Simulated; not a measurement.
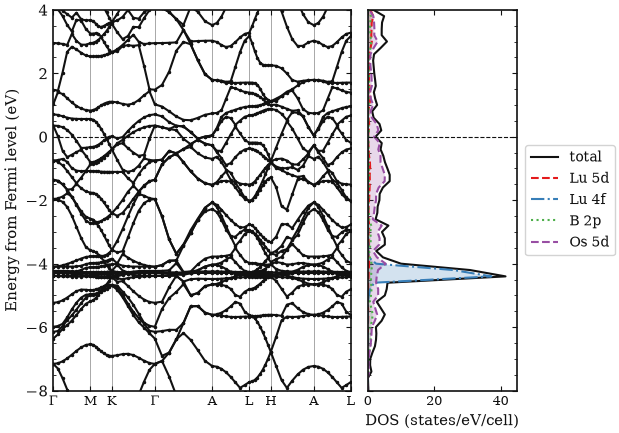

Simulated data, not a measurement (program: the program).

Band structure and density of states. Energies are counted from the Fermi level. The path runs straight from each named point to the next. The partial curves are projected on Löwdin-orthogonalised atomic shells.

**Which Bravais lattice do the labels of the path belong to?**

A hexagonal (primitive) lattice: the path Γ–M–K–Γ–A–L–H–A–L runs through the special points of its Brillouin zone.

This input was run:

```
crystal:
  lattice:
    - [5.4550006159, 0.0, 0.0]
    - [-2.7275003079, 4.724169111, 0.0]
    - [0.0, 0.0, 3.064]
  atoms:
    - { symbol: Lu, position: [0.0, 0.0, 0.0] }
    - { symbol: B, position: [0.3333333333, 0.6666666667, 0.0] }
    - { symbol: B, position: [0.6666666667, 0.3333333333, 0.0] }
    - { symbol: Os, position: [0.5, 0.0, 0.5] }
    - { symbol: Os, position: [0.5, 0.5, 0.5] }
    - { symbol: Os, position: [0.0, 0.5, 0.5] }
kpoints:
  mp_grid: { grid: [6, 6, 9] }
  band_path:
    path:
      - [0.0, 0.0, 0.0]
      - [0.5, 0.0, 0.0]
      - [0.3333333333, 0.3333333333, 0.0]
      - [0.0, 0.0, 0.0]
      - [0.0, 0.0, 0.5]
      - [0.5, 0.0, 0.5]
      - [0.3333333333, 0.3333333333, 0.5]
      - [0.0, 0.0, 0.5]
      - [0.5, 0.0, 0.5]
    npoints: 8
scf:
  occupations: { method: fermi_dirac, width: 0.08 }
hamiltonian:
  xc: pbe
  pseudopotentials: { kind: paw }
output:
  forces: true
  stress: true
  eigenvalues: true
  efg: { contact_densities: true }
  populations: true
  bader: true
  dos: { projected: true, de: 0.2, e_range: [-14, 8] }
```

**Metal, semiconductor or insulator?**

A metal: bands cross the Fermi level along this path.

Spin-orbit coupling is left out, which matters for Os and Lu.

The run behind this (6 atoms in its input) took 24 s (wall time) on 2 threads (processor not recorded). The program was a development build.
